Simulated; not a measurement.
# Single-point calculation, with input and output: ThNi₂B₂C

System: ThNi₂B₂C (I4/mmm, 6 atoms in the cell).
Method: DFT PBE, scalar-relativistic, plane waves, PAW, spin-polarised.

The structure derives from a Materials Project entry. Figures and captions count atoms from 1; the log counts them from 0 in places.

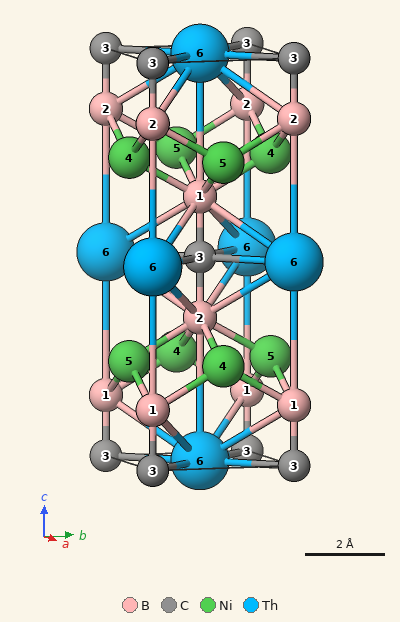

*The structure (ball-and-stick view of the cell 2 times as large as that of the calculation, set on its symmetry axes, seen slightly off an axis; atoms are numbered from 1 in the order of the input).*

## Key numbers

- outcome: converged
- space group (tolerance 0.01 Å): I4/mmm (139)
- electrons treated: 58
- free energy: −25478.5564 eV
- Fermi energy: 14.651 eV
- gap on the k-point mesh: none (metallic)
- net moment of the cell: 0.00 μB
- integrated absolute moment: 0.00 μB
- pressure: −14.45 GPa
- largest force (length of the vector): 0.486 eV/Å
- hardware: 8 threads of Arm Neoverse V2, 24 GiB of memory available, shared host
- wall time: 15 s (CPU time 1.9 min)
- peak memory: 0.73 GiB

## Remarks

The program warns: some starting moments were not kept. Spin–orbit coupling is left out, which matters for Th. The cell is under a tension of 14.4 GPa at this level, so it is not at its equilibrium volume.

## Input file
```yaml
crystal:
  lattice:
    - [-1.9010340668, 1.9010340668, 5.2314698652]
    - [1.9010340668, -1.9010340668, 5.2314698652]
    - [1.9010340668, 1.9010340668, -5.2314698652]
  atoms:
    - { symbol: B, position: [0.148627, 0.148627, 0.0] }
    - { symbol: B, position: [0.851373, 0.851373, 0.0] }
    - { symbol: C, position: [0.0, 0.0, 0.0] }
    - { symbol: Ni, position: [0.75, 0.25, 0.5], spin: 0.8 }
    - { symbol: Ni, position: [0.25, 0.75, 0.5], spin: -0.8 }
    - { symbol: Th, position: [0.5, 0.5, 0.0] }
basis:
  ecutwfc: 420
  ecutrho_ratio: 4
kpoints:
  mp_grid: { grid: [8, 8, 8] }
hamiltonian:
  xc: pbe
scf:
  occupations: { method: gaussian, width: 0.05 }
output:
  forces: true
  stress: true
  eigenvalues: true
  populations: true
magnetization:
  spin_polarized: true
```

Command:
```bash
dft run input.yaml --threads 8 --pin off --max-ram 12288MiB --backend cpu --events-out ev --progress --plain --runs-dir out
```

## The program's output
```
basis.fft_grid_basis auto: the FFT boxes are laid along the combinations [[1, 0, 1], [0, 1, 1], [0, 0, 1]] of the cell's own vectors, 3.802, 3.802 and 5.882 Å long. The dense box has 27×27×40 points. Along the cell's own vectors, as sized, it would have 40×40×40, 2.19 times as many. Of the 8 symmetry operations that the crystal satisfies within crystal.symmetry.tolerance (time reversal apart; of a slab, those that keep its plane) the dense box along the cell's own vectors carries 8, and the one as laid loses 6 of those. basis.fft_grid_basis: typed keeps the cell's own vectors: state it where this run's energies or levels are differenced outside the engine with another run's, or held beside a run that keeps those vectors.
Th: projections on atomic orbitals take those of the free atom [Xe 4f14 5d10] 5f0 6s2 6p6 6d2 7s2, of charge +0.00 (hamiltonian.pseudopotentials.projection_atoms); the dataset's partial waves leave at most 9.8e-5 of an orbital's norm unspanned inside its sphere
Engine: dft, aarch64-unknown-linux-gnu
Pseudopotentials: kind: paw
Pseudopotential: B, paw, valence charge 3, recommended cutoff 420 eV (normal), B.paw
Pseudopotential: C, paw, valence charge 4, recommended cutoff 420 eV (normal), C.paw
Pseudopotential: Ni, paw, valence charge 18, recommended cutoff 420 eV (normal), Ni.paw
Pseudopotential: Th, paw, valence charge 12, recommended cutoff 420 eV (normal), Th.paw
Functional definition: PBE
  parameter kappa = 0.804
  parameter beta = 0.06672455060314922
  exchange = pbe_x(kappa = kappa, mu = beta*pi^2/3)
  correlation = pbe_c(beta = beta)
Crystal: 6 atoms, lattice volume = 75.625 Å³
Basis set: ecut = 420 eV, 1477 PW (Γ), FFT grids on a1+a3, a2+a3, a3, exchange–correlation on 54×54×80 points (8 copies of the dense FFT grid, shifted against one another)
Bands: 36, of which v1, the nominal top of the filled ones, is band 29 counted from 1 (28 counted from 0)
Symmetry: 8 space group operations
Space group: I-4m2 (ITA 119), of the structure as read, at distance tolerance 4.2e-5 Å
Magnetic group: BNS 139.538 (UNI 1198), of the structure as read, at distance tolerance 4.2e-5 Å
k-points: 59 of 512 (time reversal used)
Non-local potential: B, projectors of the file, l = 0: 2, l = 1: 2, l = 2: 1
Non-local potential: C, projectors of the file, l = 0: 2, l = 1: 2, l = 2: 1
Non-local potential: Ni, projectors of the file, l = 0: 3, l = 1: 2, l = 2: 3, l = 3: 1
Non-local potential: Th, projectors of the file, l = 0: 3, l = 1: 2, l = 2: 2, l = 3: 3
PAW form: soft (Blöchl's): semilocal exchange-correlation on the pseudo side does not see the compensation charge
PAW one-centre angular grid: B, 110 points (default); XC on 64 Gauss nodes
PAW one-centre angular grid: C, 110 points (default); XC on 64 Gauss nodes
PAW one-centre angular grid: Ni, 590 points (default); XC on 64 Gauss nodes
PAW one-centre angular grid: Th, 590 points (default); XC on 64 Gauss nodes
Initial density: superposition of atomic densities (chi_scale 0.1, normalization cell, long waves kept (reshape's long-wave potential 0.01 eV rms))
Starting moments: Σ|m| = 1.6 μB on 2 of 6 sites
Starting magnetic order: antiferromagnet; an inversion exchanges its spin sublattices: spin-degenerate at every k-point
Initial wavefunctions: pseudopotential atomic-orbital guess
Functional: x = pbe(κ = 0.804, μ = 0.2195149727645171), c = pbe(β = 0.06672455060314922)
SCF iter   1: F=—  HF=-25480.984641 eV  |F-HF|=—  |Δ(HF+E_count)|=         —  Δρ=8.39e-2 (↑8.39e-2 ↓8.39e-2)  dr2=1.72e1  dr2_m=9.73e-1  M=-0.000 μB ∫|m|=0.620 μB  β_m=0.30  ethr=3.10e-3  ⟨swp⟩=5.0  Hψ=14638  notcnv=0
Mixer restart at iter 1: flushing history
preconditioner: auto → Kerker (q_TF=auto, 2.610 Å⁻¹)  [metal: Δε(μ)=0.014 eV  Ē_g=8.080 eV  σ=0.050 eV  W_gap=0.16  n_scr=24 (ndim 8)  ℏωp=27.0 eV  f_vac=0.000  D(μ)=5.07/eV (n_scr^D=52)]
spin=Collinear: Kerker preconditioning applied to the charge; magnetization (m = ρ↑ − ρ↓) channel mixes plain (no charge-response kernel on spin).
SCF iter   2: F=—  HF=-25476.193109 eV  |F-HF|=—  |Δ(HF+E_count)|=    4.79e0  Δρ=4.66e-2 (↑4.66e-2 ↓4.66e-2)  dr2=2.34e0  dr2_m=8.89e-1  M=-0.000 μB ∫|m|=0.367 μB  β_m=0.30  ethr=3.10e-3  ⟨swp⟩=3.1  Hψ=9558  notcnv=0  defer=238
SCF iter   3: F=—  HF=-25477.017973 eV  |F-HF|=—  |Δ(HF+E_count)|=   8.25e-1  Δρ=3.26e-2 (↑3.26e-2 ↓3.26e-2)  dr2=8.74e-1  dr2_m=5.80e-1  M=-0.000 μB ∫|m|=0.288 μB  β_m=0.31  ethr=3.10e-3  ⟨swp⟩=2.2  Hψ=7136  notcnv=0  defer=250
SCF iter   4: F=—  HF=-25477.853792 eV  |F-HF|=—  |Δ(HF+E_count)|=   8.36e-1  Δρ=2.39e-2 (↑2.39e-2 ↓2.39e-2)  dr2=7.19e-1  dr2_m=2.12e-1  M=-0.000 μB ∫|m|=0.153 μB  β_m=0.61  ethr=1.51e-3  ⟨swp⟩=2.9  Hψ=6622  notcnv=0  defer=250
SCF iter   5: F=—  HF=-25478.562718 eV  |F-HF|=—  |Δ(HF+E_count)|=   7.09e-1  Δρ=3.07e-3 (↑3.07e-3 ↓3.07e-3)  dr2=7.60e-2  dr2_m=9.91e-4  M=0.000 μB ∫|m|=0.023 μB  β_m=0.72  ethr=1.24e-3  ⟨swp⟩=3.8  Hψ=7536  notcnv=0  defer=254
SCF iter   6: F=—  HF=-25478.551025 eV  |F-HF|=—  |Δ(HF+E_count)|=   1.17e-2  Δρ=3.18e-3 (↑3.17e-3 ↓3.18e-3)  dr2=1.78e-2  dr2_m=1.50e-4  M=0.000 μB ∫|m|=0.010 μB  β_m=0.86  ethr=1.31e-4  ⟨swp⟩=2.3  Hψ=6524  notcnv=0  defer=272
SCF iter   7: F=—  HF=-25478.555723 eV  |F-HF|=—  |Δ(HF+E_count)|=   4.70e-3  Δρ=6.94e-4 (↑6.74e-4 ↓6.94e-4)  dr2=9.43e-4  dr2_m=2.55e-6  M=0.000 μB ∫|m|=0.002 μB  β_m=0.91  ethr=3.07e-5  ⟨swp⟩=2.0  Hψ=6268  notcnv=0  defer=272
SCF iter   8: F=—  HF=-25478.556418 eV  |F-HF|=—  |Δ(HF+E_count)|=   6.95e-4  Δρ=6.51e-4 (↑6.51e-4 ↓5.54e-4)  dr2=7.22e-4  dr2_m=1.95e-6  M=0.000 μB ∫|m|=0.001 μB  β_m=0.70  ethr=1.63e-6  ⟨swp⟩=2.0  Hψ=7520  notcnv=0  defer=272
SCF iter   9: F=—  HF=-25478.556390 eV  |F-HF|=—  |Δ(HF+E_count)|=   2.80e-5  Δρ=2.57e-4 (↑1.94e-4 ↓2.57e-4)  dr2=1.06e-4  dr2_m=1.09e-6  M=-0.000 μB ∫|m|=0.001 μB  β_m=0.71  ethr=1.25e-6  ⟨swp⟩=2.0  Hψ=5617  notcnv=0  defer=268
SCF iter  10: F=—  HF=-25478.556419 eV  |F-HF|=—  |Δ(HF+E_count)|=   2.99e-5  Δρ=7.60e-5 (↑7.60e-5 ↓6.70e-5)  dr2=1.15e-5  dr2_m=3.83e-8  M=-0.000 μB ∫|m|=0.000 μB  β_m=0.86  ethr=1.83e-7  ⟨swp⟩=2.2  Hψ=5769  notcnv=0  defer=268
SCF iter  11: F=—  HF=-25478.556413 eV  |F-HF|=—  |Δ(HF+E_count)|=   6.46e-6  Δρ=1.63e-5 (↑1.45e-5 ↓1.63e-5)  dr2=7.58e-7  dr2_m=1.62e-9  M=-0.000 μB ∫|m|=0.000 μB  β_m=0.93  ethr=1.98e-8  ⟨swp⟩=2.0  Hψ=5867  notcnv=0  defer=268
SCF iter  12: F=—  HF=-25478.556413 eV  |F-HF|=—  |Δ(HF+E_count)|=   3.55e-7  Δρ=7.43e-6 (↑7.43e-6 ↓7.01e-6)  dr2=1.59e-7  dr2_m=4.40e-11  M=-0.000 μB ∫|m|=0.000 μB  β_m=0.93  ethr=1.31e-9  ⟨swp⟩=2.0  Hψ=6082  notcnv=0  defer=268
SCF iter  13: F=—  HF=-25478.556413 eV  |F-HF|=—  |Δ(HF+E_count)|=  1.16e-10  Δρ=5.10e-6 (↑5.09e-6 ↓5.10e-6)  dr2=7.44e-8  dr2_m=2.30e-12  M=-0.000 μB ∫|m|=0.000 μB  β_m=0.96  ethr=2.73e-10  ⟨swp⟩=2.0  Hψ=6021  notcnv=0  defer=268
SCF iter  14: F=-25478.556413 eV  HF=-25478.556413 eV  |F-HF|=4.13e-8  |Δ(HF+E_count)|=   8.19e-9  Δρ=3.94e-6 (↑3.94e-6 ↓3.85e-6)  dr2=3.86e-8  dr2_m=2.08e-12  M=-0.000 μB ∫|m|=0.000 μB  ethr=1.28e-10  ⟨swp⟩=8.4  Hψ=16575  notcnv=0
SCF 1 converged in 14 iterations: F = -25478.556413 eV  dr2 = 3.86e-8
  greatest PAW one-centre occupation: 1.000 electrons in one spin orbital (limit 2), on the Ni atom at site 3 (counted from 0), in its partial waves of l = 1
```

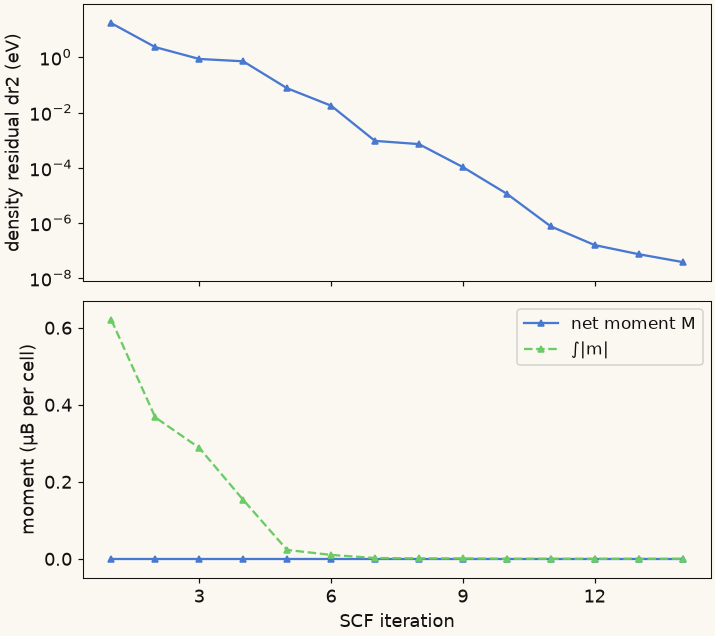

*Convergence of the self-consistent field: density residual dr2 and magnetic moment against the SCF iteration.*

The residual falls at every step. The net moment stays at 0.0 μB per cell, and ∫|m| falls to zero.

```
WARN: the starting moments were not kept: the SCF closed with an absolute magnetisation of 1.1e-6 μB, where they sum to 1.6 μB in size (2 sites). That is at most 0.1 of that sum. Measured as dr2_m measures the in/out step, that magnetisation stands 1.0e-12 eV from none, at or under the dr2_threshold of 1.0e-7 eV: it is no larger than a step whose dr2_m would equal this threshold. The system may hold no moment; this SCF shows only that its start led to no more than that. To try another start: raise the starting moments (crystal.atoms[].spin, magnetization.per_species, magnetization.initial_magnetization, or on a non-collinear deck that types none of these the spinor_matrix: blocks that start its atoms; where the total moment is fixed, keep their sum and leave initial_magnetization as it is; typed ones take the place of any that the run laid by itself, positive ones on a crystal's lanthanoids without a Hubbard term where scf.initial_density.shell_occupations: [] is typed) or, if the notice of its spin-set hold's release reads "site moments contracting" or "site moments show no strong build", lengthen the hold (scf.mixing.spin_hold: { on: { confirm: 4 } }). Each may lead to a state that holds a moment. A second SCF, from the converged charge density, with the starting moments and any scf.initial_density.shell_occupations laid on it anew, would have followed, and was not run: the deck does not ask for one (magnetization.retry_lost_moments is false, the default). To let it run, set magnetization.retry_lost_moments: true and run the deck again, where that key's refused combinations let it; where memory then withholds it, that run's warning says so.
SCF converged after 14 iterations
Magnetization: -0.0000 μB (29.0000 up, 29.0000 down)
Absolute magnetization: 0.0000 μB (∫|ρ↑−ρ↓|, with the PAW one-centre terms)
Spin contamination: 0.0000 ħ² per cell (⟨S²⟩ above its minimum at these occupations)
Per-site moments (μB) at R_I (Å): [(-6.068075238533738e-9, 0.6414685791154414), (-6.068075122402882e-9, 0.6414685791154415), (1.2701491622120517e-8, 0.6414685791154414), (4.303598121507911e-7, 0.8979746302507091), (-4.3072809368069104e-7, 0.8979746302507091), (2.9775315765082e-9, 1.1089931159182593)]
Free energy (F): -25478.556413 eV
Harris-Foulkes:  -25478.556413 eV  (|F-HF|=4.13e-8)
Internal energy: -25478.552762 eV  (E = F + TS)
E sigma→0 (E₀):  -25478.554588 eV
Entropy (-TS):   -0.003651 eV (-0.608 meV/atom)
Fermi energy:    14.650953 eV
--- Per-component energies (eV) ---
  E_band       = -634.875320
  E_kinetic    = 968.743980
  E_local      = -9980.930148  (includes V_loc(G=0)·N_el)
  E_nonlocal   = 1477.560753
  E_hartree    = 4269.484893
  E_xc         = -668.892506
  E_vxc        = -529.593747  (∫ρ·V_xc dr)
  E_paw        = -15564.207893  (= ΣΔE_a)
  E_vpaw       = -1109.612593  (= ΣTr[D̂ρ^β])
  E_aug_tail   = 0.001076  (compensation charges beyond the density's cutoff)
  E_ewald      = -5980.312918
  E_smearing   = -0.003651  (= −TS)
  E_closure    = 0.000000  (closes the sum)
  Σ components = -25478.556413   (vs F -25478.556413, Δ=0.00e0)
--- Forces (eV/Å), atoms counted from 1 ---
  atom   1  B      0.00000000     0.00000000    -0.48587208
  atom   2  B     -0.00000000    -0.00000000     0.48587208
  atom   3  C     -0.00000000    -0.00000000     0.00000000
  atom   4  Ni     0.00000000     0.00000000     0.00000000
  atom   5  Ni    -0.00000000     0.00000000    -0.00000000
  atom   6  Th     0.00000000     0.00000000    -0.00000000
  max |Σ_I F_I| component: 5.90e-17 eV/Å
--- Stress (GPa, compression-positive) ---
      -13.988176       0.000000      -0.000000
        0.000000     -13.988176       0.000000
       -0.000000       0.000000     -15.364029
  P = ⅓ Tr σ = -14.4468 GPa (-144.468 kbar)
--- Band table (eV; the first three rows and the last of 118) ---
  k-point 0 ↑: bands = ["-88.6583", "-88.6506", "-49.0992", "-49.0992", "-49.0546", "-49.0546", "-48.9929", "-48.9839", "-24.7373", "-2.8167", "-2.4827", "-2.4827", "1.5576", "6.4865", "6.5611", "10.3172", "10.9498", "10.9498", "11.7530", "12.3878", "12.3878", "12.4647", "12.8672", "13.0323", "13.0323", "13.4099", "13.5318", "13.5881", "13.5881", "14.0431", "15.8670", "16.4824", "17.2277", "17.2373", "17.4025", "17.4025"]
  k-point 1 ↑: bands = ["-88.6577", "-88.6512", "-49.1000", "-49.0921", "-49.0619", "-49.0540", "-48.9922", "-48.9845", "-24.7255", "-2.7754", "-2.7605", "-2.6040", "2.0839", "6.4393", "6.7444", "10.1968", "10.4177", "10.9948", "11.6628", "11.8671", "12.3309", "12.4166", "12.8309", "12.8396", "12.9255", "13.3036", "13.4256", "13.6263", "14.2920", "14.2937", "15.7119", "16.8059", "17.1671", "17.2523", "17.2949", "17.3049"]
  k-point 2 ↑: bands = ["-88.6564", "-88.6525", "-49.1017", "-49.0795", "-49.0749", "-49.0525", "-48.9906", "-48.9861", "-24.6973", "-3.1433", "-2.8832", "-2.6812", "2.6599", "6.2856", "7.3704", "9.6452", "10.4938", "10.7076", "11.1982", "11.9843", "12.0915", "12.2296", "12.7391", "12.9477", "12.9713", "13.1992", "13.2458", "13.5496", "14.3994", "14.7318", "15.6559", "16.7969", "16.9545", "17.2324", "17.2372", "17.2927"]
  k-point 58 ↓: bands = ["-88.6583", "-88.6506", "-49.0992", "-49.0992", "-49.0546", "-49.0546", "-48.9929", "-48.9839", "-24.7367", "-2.9105", "-2.4823", "-2.4823", "1.7343", "5.4391", "9.0412", "9.5479", "11.1759", "11.1759", "11.3274", "11.3274", "11.7548", "12.1126", "12.7409", "13.1615", "13.4467", "13.4467", "13.5255", "14.0431", "14.6733", "15.2317", "15.2317", "16.1720", "17.0432", "17.0432", "17.2718", "17.2892"]
--- Löwdin populations: 6 sites ---
  site symbol       q [e]    m [muB]
     0      B      3.5940    -0.0000
     1      B      3.5940    -0.0000
     2      C      4.3707     0.0000
     3     Ni     17.3353     0.0000
     4     Ni     17.3354    -0.0000
     5     Th     11.4828     0.0000
  spilling = 0.004963 (of n_electrons = 58.000000)
```

## File populations.tsv
```
# site	symbol	l	j	q_up	q_dn
# orbitals = lowdin
# n_electrons = 58.000000
# spilling = 0.004963
# projection_atom_Th: [Xe 4f14 5d10] 5f0 6s2 6p6 6d2 7s2
0	B	0_2S	-	0.495373	0.495373
0	B	1_2P	-	1.301649	1.301649
1	B	0_2S	-	0.495373	0.495373
1	B	1_2P	-	1.301649	1.301649
2	C	0_2S	-	0.532732	0.532732
2	C	1_2P	-	1.652593	1.652593
3	Ni	0_3S	-	0.994122	0.994122
3	Ni	0_4S	-	0.266973	0.266973
3	Ni	1_3P	-	2.996277	2.996277
3	Ni	2_3D	-	4.410281	4.410281
4	Ni	0_3S	-	0.994122	0.994122
4	Ni	0_4S	-	0.266973	0.266973
4	Ni	1_3P	-	2.996277	2.996277
4	Ni	2_3D	-	4.410309	4.410310
5	Th	0_6S	-	0.965518	0.965518
5	Th	0_7S	-	0.220354	0.220354
5	Th	1_6P	-	2.979148	2.979148
5	Th	2_6D	-	1.274765	1.274765
5	Th	3_5F	-	0.301596	0.301596
```

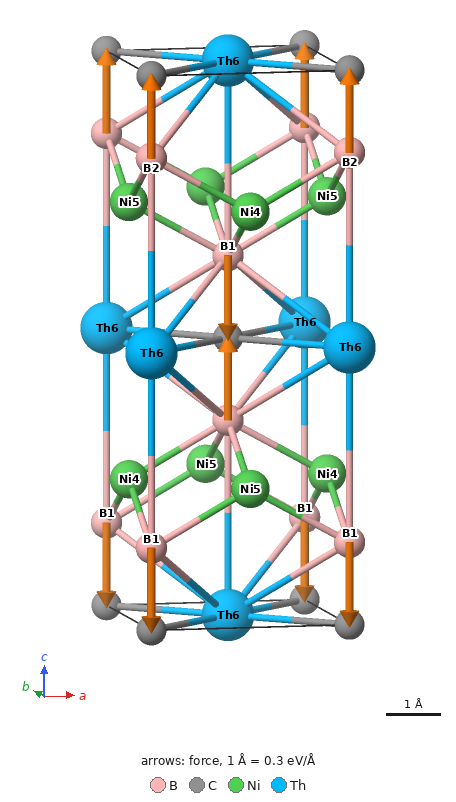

*Forces on the atoms as orange arrows (ball-and-stick view of the cell 2 times as large as that of the calculation, set on its symmetry axes, seen slightly off an axis; atoms are numbered from 1 in the order of the input).*

The largest act on B1, B2 (0.49 eV/Å). The geometry is not a stationary point of this energy.

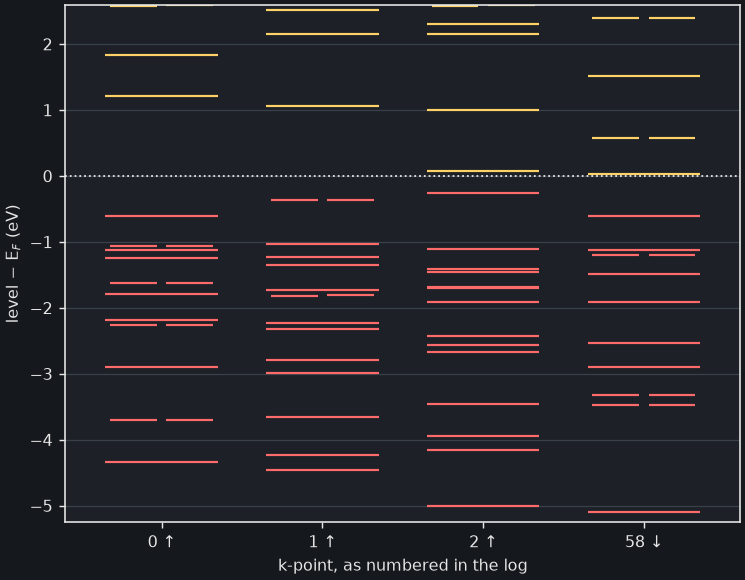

*Kohn–Sham levels near the Fermi level (dotted) at the few k-points that the log prints; levels within 0.02 eV of each other stand side by side.*

The system is metallic on the full mesh.
